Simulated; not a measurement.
# Which way do the moments of EuMg2Sb2 point?

Aim: the direction that the moments of EuMg2Sb2 prefer, and how far the answer is converged.

Calculated with an electronic-structure code; PBEsol with U = 6 eV on Eu f; plane-wave spin-polarised DFT, collinear, default PAW files, self-consistent single point.

## (1) The starting structure

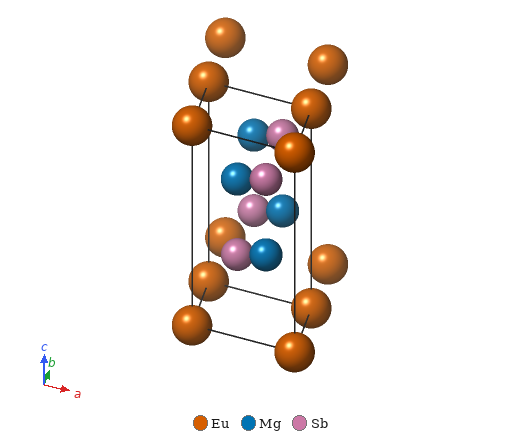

Start, viewed from a free direction; europium orange, magnesium blue, antimony pink. 1×2×1 cells are drawn. Some periodic images of atoms are drawn too.

## (2) The magnetic state

The anisotropy is taken about the ferromagnetic state from the start «ferro +», the lowest with moments of 2 typed orders that finished; other orders were not tried. Wavevectors q are in fractions of the reciprocal vectors of the smallest cell of the crystal, not of the conventional one.

Contents of input.yaml:

```yaml
crystal:
  lattice:
    - [4.695, 0.0, 0.0]
    - [-2.3475, 4.0659892708, 0.0]
    - [0.0, 0.0, 7.724]
  atoms:
    - { symbol: Eu, position: [0.0, 0.0, 0.0], spin: 7.0 }
    - { symbol: Mg, position: [0.3333333333, 0.6666666667, 0.6308] }
    - { symbol: Mg, position: [0.6666666667, 0.3333333333, 0.3692] }
    - { symbol: Sb, position: [0.6666666667, 0.3333333333, 0.7471] }
    - { symbol: Sb, position: [0.3333333333, 0.6666666667, 0.2529] }
magnetization:
  spin_polarized: true
kpoints:
  mp_grid: { grid: [8, 8, 6] }
hamiltonian:
  xc: pbesol
  hubbard: { sites: [{ species: Eu, l: f, u_eff: 6.0 }] }
scf:
  occupations: { method: fermi_dirac, width: 0.15 }
  lower_state_search: "off"
checkpoint:
  write: ground.run
  compress: false
  write_wavefunctions: false
  write_every: 100000
output:
  write_density: true
  write_potential: true
  elf: true
  volumetric_format: npy
```

The run is started by

```console
$ dft run input.yaml --threads 4 --pin off --max-ram 8192MiB --backend cpu --events-out ev --progress --plain --runs-dir out
```

Numbers of over 12 decimals in the logs are rounded to 6 here.

Log:

```text
Eu: projections on atomic orbitals take those of the free atom [Kr 4d10] 4f7 5s2 5p6 5d0 6s2, of charge +0.00 (hamiltonian.pseudopotentials.projection_atoms); the dataset's partial waves leave at most 1.0e-3 of an orbital's norm unspanned inside its sphere
Mg: projections on atomic orbitals take those of the free atom [He] 2s2 2p6 3s2, of charge +0.00 (hamiltonian.pseudopotentials.projection_atoms); the dataset's partial waves leave at most 2.0e-8 of an orbital's norm unspanned inside its sphere
Sb: projections on atomic orbitals take those of the free atom [Kr] 4d10 5s2 5p3, of charge +0.00 (hamiltonian.pseudopotentials.projection_atoms); the dataset's partial waves leave at most 3.6e-6 of an orbital's norm unspanned inside its sphere
band count auto-derived: 46, from the close of a first SCF at 45 (N_el = 67.0; filled up to band 34; 45 by the electrons, moments and atoms)
Engine: dft, aarch64-unknown-linux-gnu
Pseudopotentials: kind: paw
Pseudopotential: Eu, paw, valence charge 17, recommended cutoff 420 eV (normal), Eu.paw
Pseudopotential: Mg, paw, valence charge 10, recommended cutoff 420 eV (normal), Mg.paw
Pseudopotential: Sb, paw, valence charge 15, recommended cutoff 420 eV (normal), Sb.paw
Functional definition: PBEsol
  exchange = pbesol_x
  correlation = pbesol_c
Crystal: 5 atoms, lattice volume = 147.450 Å³
Basis set: ecut = 420 eV, 2875 PW (Γ)
Bands: 45, of which v1, the nominal top of the filled ones, is band 34 counted from 1 (33 counted from 0)
Symmetry: 12 space group operations
Space group: P-3m1 (ITA 164), of the structure as read, at distance tolerance 5.3e-5 Å
Magnetic group: BNS 164.85 (UNI 1315), of the structure as read, at distance tolerance 5.3e-5 Å
k-points: 50 of 384
Non-local potential: Eu, projectors of the file, l = 0: 3, l = 1: 2, l = 2: 2, l = 3: 3
Non-local potential: Mg, projectors of the file, l = 0: 3, l = 1: 2, l = 2: 1
Non-local potential: Sb, projectors of the file, l = 0: 2, l = 1: 2, l = 2: 2, l = 3: 2
PAW form: soft (Blöchl's): semilocal exchange-correlation on the pseudo side does not see the compensation charge
PAW frozen core: Eu, regenerated for the run's functional, and the local potential with it (the file was generated under x = pbe(κ = 0.804, μ = 0.219515), c = pbe(β = 0.066725))
PAW frozen core: Mg, regenerated for the run's functional, and the local potential with it (the file was generated under x = pbe(κ = 0.804, μ = 0.219515), c = pbe(β = 0.066725))
PAW frozen core: Sb, regenerated for the run's functional, and the local potential with it (the file was generated under x = pbe(κ = 0.804, μ = 0.219515), c = pbe(β = 0.066725))
PAW one-centre angular grid: Eu, 590 points (default); XC on 64 Gauss nodes
PAW one-centre angular grid: Mg, 110 points (default); XC on 64 Gauss nodes
PAW one-centre angular grid: Sb, 590 points (default); XC on 64 Gauss nodes
Initial density: superposition of atomic densities (chi_scale 0.1, normalization cell)
Starting moments: Σ|m| = 7 μB on 1 of 5 sites
Initial wavefunctions: pseudopotential atomic-orbital guess
Functional: x = pbesol(κ = 0.804, μ = 0.123457), c = pbesol(β = 0.046)
SCF iter   1: F=—  HF=-25307.070552 eV  |F-HF|=—  |Δ(HF+E_count)|=         —  Δρ=1.70e-1 (↑1.70e-1 ↓1.28e-1)  dr2=5.16e0  dr2_m=2.97e1  M=7.022 μB ∫|m|=7.599 μB  β_m=1.00  ethr=3.10e-3  ⟨swp⟩=6.7  Hψ=17756  notcnv=0
preconditioner: auto → Resta (q_TF=auto, 2.392 Å⁻¹)  ε∞=4.8  [insulator: Δε(μ)=0.414 eV  Ē_g=7.571 eV  σ=0.150 eV  W_gap=0.59  n_scr=34 (ndim 8)  ℏωp=14.7 eV  f_vac=0.007  D(μ)=0.20/eV (n_scr^D=0)  ε∞_Penn≈4.8]
spin=Collinear: Resta preconditioning applied to the charge; magnetization (m = ρ↑ − ρ↓) channel mixes plain (no charge-response kernel on spin).
[...]
E_paw        = -15857.322094  (= ΣΔE_a)
  E_vpaw       = -1279.065526  (= ΣTr[D̂ρ^β])
  E_aug_tail   = -0.000009  (compensation charges beyond the density's cutoff)
  E_ewald      = -6013.720419
  E_core_change = 1.368270  (= ΣΔE_core)
  E_smearing   = -0.012504  (= −TS)
  E_closure    = -0.000000  (closes the sum)
  Σ components = -25308.269917   (vs F -25308.269917, Δ=0.00e0)
--- Band table (eV; the first three rows and the last of 100) ---
  k-point 0 ↑: bands = [... 30 lower, 5.7554, 5.8084, 6.4520, 6.4520, 7.7784, 7.7784, 7.8481, 9.2200, ... 7 higher]
  k-point 1 ↑: bands = [... 30 lower, 5.7559, 5.8084, 6.5038, 6.5038, 7.2377, 7.6637, 7.6637, 9.1823, ... 7 higher]
  k-point 2 ↑: bands = [... 30 lower, 5.7570, 5.8084, 6.3724, 6.6353, 6.6353, 7.4230, 7.4230, 9.1192, ... 7 higher]
  k-point 49 ↓: bands = [... 30 lower, 9.6325, 9.8912, 10.9257, 11.4916, 12.0146, 12.0153, 12.5893, 13.2550, ... 7 higher]
Bands: 46, of which v1, the nominal top of the filled ones, is band 34 counted from 1 (33 counted from 0)
Initial density: handed on by an earlier stage of this run
Starting moments: Σ|m| = 7 μB on 1 of 5 sites; this step starts from the density that it was given
iter 1 solved again at ethr=8.65e-7 eV; its pass at ethr=3.10e-3 eV (dr2=5.80e-4 eV) is discarded
SCF iter   1: F=—  HF=-25308.269917 eV  |F-HF|=—  |Δ(HF+E_count)|=         —  Δρ=1.96e-6 (↑1.96e-6 ↓1.38e-6)  dr2=1.94e-8  dr2_m=1.09e-9  M=7.002 μB ∫|m|=7.212 μB  β_m=0.30  ethr=8.65e-7  ⟨swp⟩=3.3  Hψ=32083  notcnv=0
eigensolver tolerance schedule: the retry pair's looser diagonalisation over-reported the residual by 29922.98 of it (diagonalisation noise at an unbounded share of the residual, at the tolerance the schedule requests for it); recorded, not acted on — ethr = c·dr2/N_el stays at c = 1.0e-1
preconditioner: auto → Resta (q_TF=auto, 2.392 Å⁻¹)  ε∞=4.5  [insulator: Δε(μ)=0.444 eV  Ē_g=7.832 eV  σ=0.150 eV  W_gap=0.62  n_scr=34 (ndim 8)  ℏωp=14.7 eV  f_vac=0.025  D(μ)=0.12/eV (n_scr^D=0)  ε∞_Penn≈4.5]
spin=Collinear: Resta preconditioning applied to the charge; magnetization (m = ρ↑ − ρ↓) channel mixes plain (no charge-response kernel on spin).
SCF iter   2: F=—  HF=-25308.269917 eV  |F-HF|=—  |Δ(HF+E_count)|=   1.54e-7  Δρ=9.18e-7 (↑9.18e-7 ↓7.93e-7)  dr2=7.14e-9  dr2_m=2.26e-10  M=7.002 μB ∫|m|=7.212 μB  β_m=0.36  ethr=2.89e-11  ⟨swp⟩=10.9  Hψ=23497  notcnv=0
SCF iter   3: F=-25308.269917 eV  HF=-25308.269917 eV  |F-HF|=3.07e-9  |Δ(HF+E_count)|=   1.64e-9  Δρ=7.90e-7 (↑7.90e-7 ↓5.98e-7)  dr2=4.62e-9  dr2_m=1.72e-10  M=7.002 μB ∫|m|=7.212 μB  ethr=1.07e-11  ⟨swp⟩=1.0  Hψ=9689  notcnv=0
SCF 2 converged in 3 iterations: F = -25308.269917 eV  dr2 = 4.62e-9
SCF converged after 17 iterations (14 of them on 45 bands)
Magnetization: 7.0025 μB (37.0012 up, 29.9988 down)
Absolute magnetization: 7.2134 μB (∫|ρ↑−ρ↓|, with the PAW one-centre terms)
Spin contamination: 0.0190 ħ² per cell (⟨S²⟩ above its minimum at these occupations)
Per-site moments (μB) at R_I (Å): [(6.939167, 1.378234), (-0.00772435, 1.177947), (-0.00772435, 1.177947), (-0.024143, 1.177947), (-0.024143, 1.177947)]
Free energy (F): -25308.269917 eV
Harris-Foulkes:  -25308.269917 eV  (|F-HF|=3.07e-9)
Internal energy: -25308.257413 eV  (E = F + TS)
E sigma→0 (E₀):  -25308.263665 eV
Entropy (-TS):   -0.012504 eV (-2.501 meV/atom)
Fermi energy:    8.027919 eV
--- Per-component energies (eV) ---
  E_band       = -1113.283267
  E_kinetic    = 917.979933
  E_local      = -8843.035243  (includes V_loc(G=0)·N_el)
  E_nonlocal   = 1406.717948
  E_hartree    = 3586.936381
  E_xc         = -507.261083
  E_vxc        = -468.935230  (∫ρ·V_xc dr)
  E_hubbard    = 0.078569  (on-site DFT+U / exact-exchange correction)
  E_vhub       = -20.817430  (the Hubbard potential's part of the band-sum identity)
  E_paw        = -15857.321760  (= ΣΔE_a)
  E_vpaw       = -1279.064931  (= ΣTr[D̂ρ^β])
  E_aug_tail   = -0.000009  (compensation charges beyond the density's cutoff)
  E_ewald      = -6013.720419
  E_core_change = 1.368270  (= ΣΔE_core)
  E_smearing   = -0.012504  (= −TS)
  E_closure    = 0.000000  (closes the sum)
  Σ components = -25308.269917   (vs F -25308.269917, Δ=0.00e0)
--- Band table (eV; the first three rows and the last of 100) ---
  k-point 0 ↑: bands = [... 30 lower, 5.7554, 5.8085, 6.4520, 6.4520, 7.7784, 7.7784, 7.8481, 9.2200, ... 8 higher]
  k-point 1 ↑: bands = [... 30 lower, 5.7559, 5.8085, 6.5038, 6.5038, 7.2377, 7.6637, 7.6637, 9.1823, ... 8 higher]
  k-point 2 ↑: bands = [... 30 lower, 5.7571, 5.8085, 6.3724, 6.6353, 6.6353, 7.4231, 7.4231, 9.1192, ... 8 higher]
  k-point 49 ↓: bands = [... 30 lower, 9.6326, 9.8912, 10.9257, 11.4916, 12.0146, 12.0154, 12.5893, 13.2550, ... 8 higher]
Occupation matrices written to <dir>
```

Run time: 24 s. Hardware: 4 threads of Arm Neoverse V2, shared host; peak memory 0.9 GiB.

Reading the cycles: dr2 is the Hartree energy of the density residual (eV), the measure of convergence; HF is the Harris–Foulkes estimate of the energy, which meets the free energy F at convergence.

Site moment by atom:

```
atom  site moment (μB)
 Eu1              6.94
 Mg2             -0.01
 Mg3             -0.01
 Sb4             -0.02
 Sb5             -0.02
```

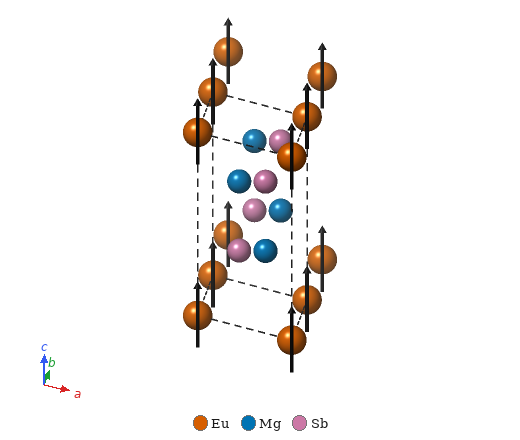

Site moment as arrows, the longest 6.94 μB. Up and down stand for the sign. Arrows give size and sign along the axis of quantisation, drawn up and down the page. 1×2×1 cells are drawn. Some periodic images of atoms are drawn too.

## (3) Anisotropy on a 8×8×4 mesh

Without spin–orbit coupling the computed energy does not depend on the moments' direction. This run adds it in second variation and turns the moments along several directions.

input.yaml, the sections that differ from step 2:

```yaml
crystal:
  lattice:
    - [4.695, 0.0, 0.0]
    - [-2.3475, 4.0659892708, 0.0]
    - [0.0, 0.0, 7.724]
  atoms:
    - { symbol: Eu, position: [0.0, 0.0, 0.0], spin: 6.9 }
    - { symbol: Mg, position: [0.3333333333, 0.6666666667, 0.6308] }
    - { symbol: Mg, position: [0.6666666667, 0.3333333333, 0.3692] }
    - { symbol: Sb, position: [0.6666666667, 0.3333333333, 0.7471] }
    - { symbol: Sb, position: [0.3333333333, 0.6666666667, 0.2529] }
output:
  eigenstates:
    nscf_kmesh: { grid: [8, 8, 4] }
    top_band: c102
    magnetocrystalline_anisotropy: {}
checkpoint:
  read: ground.run
# magnetization, kpoints, hamiltonian, scf: as in step 2
```

Log:

```text
Warning: checkpoint.read: spin seed differs: saved …, current …; the loaded state replaces the seed-built initial guess (but the starting_ns of a DFT+U solve that opens without the state's occupation matrices), so the run may converge into the producing seed's basin, or, where the symmetry group that follows from this deck's starting moments and starting_ns does not hold the saved magnetisation, lose that magnetisation at its first build. Where atoms have moved since the state was saved, this difference can also decide whether moments are moved with them. A self-consistent run of this deck without the state starts from its starting moments and, under a DFT+U term, its starting_ns
[...]
band count auto-derived: 46 (N_el = 67.0; filled up to band 34; 45 by the electrons, moments and atoms)
[...]
Crystal: 5 atoms, lattice volume = 147.450 Å³
Basis set: ecut = 420 eV, 2875 PW (Γ)
Bands: 46, of which v1, the nominal top of the filled ones, is band 34 counted from 1 (33 counted from 0)
Symmetry: 12 space group operations
[...]
k-points: 50 of 384
[...]
Stability of the state it starts from, as read at its close in the collinear treatment: not read negative (Ritz values of 1 − χ₀K, real part plus size of imaginary part, from 0.91 to 1.0, by the mixing steps of its first SCF, on fewer bands, under the symmetry group of the SCF that read it); its run was given moments
[...]
SCF iter   3: F=-25308.269917 eV  HF=-25308.269917 eV  |F-HF|=1.16e-9  |Δ(HF+E_count)|=  3.09e-10  Δρ=5.99e-7 (↑5.99e-7 ↓4.94e-7)  dr2=3.27e-9  dr2_m=5.49e-11  M=7.002 μB ∫|m|=7.212 μB  ethr=7.20e-12  ⟨swp⟩=1.0  Hψ=9684  notcnv=0
SCF 1 converged in 3 iterations: F = -25308.269917 eV  dr2 = 3.27e-9
[...]
NSCF: frozen V_eff on 35 k-points
Magnetocrystalline anisotropy: 0 of 35 k-points coupled
Magnetocrystalline anisotropy: 35 of 35 k-points coupled
WARN: output.eigenstates.magnetocrystalline_anisotropy: its error can be most of it. The directions' energies differ by 7.11e-5 eV, and taking the induced magnetisation to first order in the spin–orbit coupling leaves an estimated error of 1.05e-4 eV. Compare self-consistent runs with magnetization.spin_orbit
SCF converged after 3 iterations
Magnetization: 7.0025 μB (37.0012 up, 29.9988 down)
Absolute magnetization: 7.2134 μB (∫|ρ↑−ρ↓|, with the PAW one-centre terms)
[...]
Per-site moments (μB) at R_I (Å): [(6.939166, 1.378234), (-0.00772453, 1.177947), (-0.00772453, 1.177947), (-0.024143, 1.177947), (-0.024143, 1.177947)]
Free energy (F): -25308.269917 eV
[...]
Internal energy: -25308.257413 eV  (E = F + TS)
E sigma→0 (E₀):  -25308.263665 eV
Entropy (-TS):   -0.012504 eV (-2.501 meV/atom)
Fermi energy:    8.027924 eV
[...]
--- Band table (eV; the first three rows and the last of 100) ---
  k-point 0 ↑: bands = [... 30 lower, 5.7554, 5.8085, 6.4520, 6.4520, 7.7785, 7.7785, 7.8481, 9.2200, ... 8 higher]
  k-point 1 ↑: bands = [... 30 lower, 5.7559, 5.8085, 6.5038, 6.5038, 7.2377, 7.6637, 7.6637, 9.1823, ... 8 higher]
  k-point 2 ↑: bands = [... 30 lower, 5.7571, 5.8085, 6.3724, 6.6353, 6.6353, 7.4231, 7.4231, 9.1192, ... 8 higher]
  k-point 49 ↓: bands = [... 30 lower, 9.6326, 9.8912, 10.9258, 11.4916, 12.0146, 12.0154, 12.5893, 13.2550, ... 8 higher]
Occupation matrices written to <dir>
```

Elapsed: 59 s, on 4 threads; peak memory 1.2 GiB.

Read from the output:

| Quantity | Value |
| --- | --- |
| free energy | -25308.2699 eV |
| gap by band count | 0.4439 eV |
| magnetization | 7.003 μB |
| symmetry operations | 12 |
| final state | ferromagnetic |
| electrons in the Hubbard shells | 6.992 electrons |
| kernel scale | 1.008 |
| Goldstone residual | 0.01695 |
| uniaxial constants K1, K2 | -0.06751, -0.003571 meV |
| K1, K2 by tetrahedra | -0.07728, -0.001716 meV |

(Part 1 of 2 ends here.)

[Logs and program files are shortened in this print: banners, set-up blocks, solver, clock and traceback lines can be left out without a mark of their own.]

[Logs are printed without paths, hosts, clocks, repeated set-up lines and the standing remarks that a program may print on its own settings, such as how far it seeks lower states.]

[Hosts, paths, dates, database ids (printed as entryN), source tags and the programs' standing remarks are cut or masked in the printed files.]

[Where a cell is said to come from a database of computed structures, the database is the Materials Project.]
